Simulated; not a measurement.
# CsSnBr₃: from ε₂ to the dielectric constant ε∞

CsSnBr₃ in the cubic space group Pm3̄m; a = 5.839 Å. The response was computed with r²SCAN, for independent particles, on a mesh of 4 × 4 × 4 k-points, with Gaussian lines of 0.17 eV full width.

By the Kramers–Kronig relation, ε₂ at all energies fixes ε₁ at zero, which with the ions held still is ε∞.

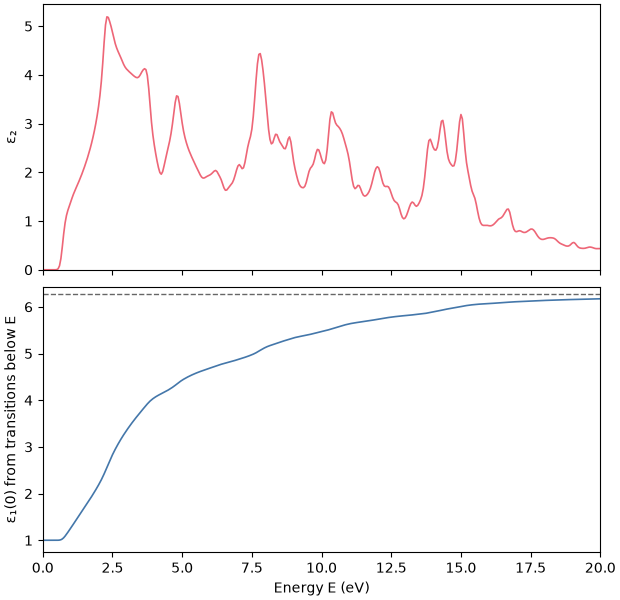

The lower curve adds up the transitions by ε₁(0) = 1 + (2/π) ∫ ε₂(E)/E dE, from zero to the energy on the axis. The dashed line marks where the run's own curve of ε₁ starts, 6.27. Half of what exceeds 1 is reached at 3.4 eV; transitions above 8 eV add 1.14. The integral ends at 6.17, so a small part comes from transitions beyond the plot. Weighted with E instead of 1/E, the same integral counts electrons: up to 20 eV it comes to 30.6 electrons for each CsSnBr₃.

Without local fields ε∞ as a rule comes out larger than with them. Excitons are missing, so measured absorption is stronger near its onset. Since r²SCAN tends to underestimate gaps, a measured ε∞ is probably lower. Spin–orbit coupling, sizeable for Sn, isn't included.

Run time: 21 s on 4 threads of Intel Xeon Platinum 8488C (Sapphire Rapids), shared host (SCF and optical response, r2SCAN, CsSnBr3, 5 atoms, k-mesh 4×4×4, cutoff 500 eV, dense mesh 4×4×4).
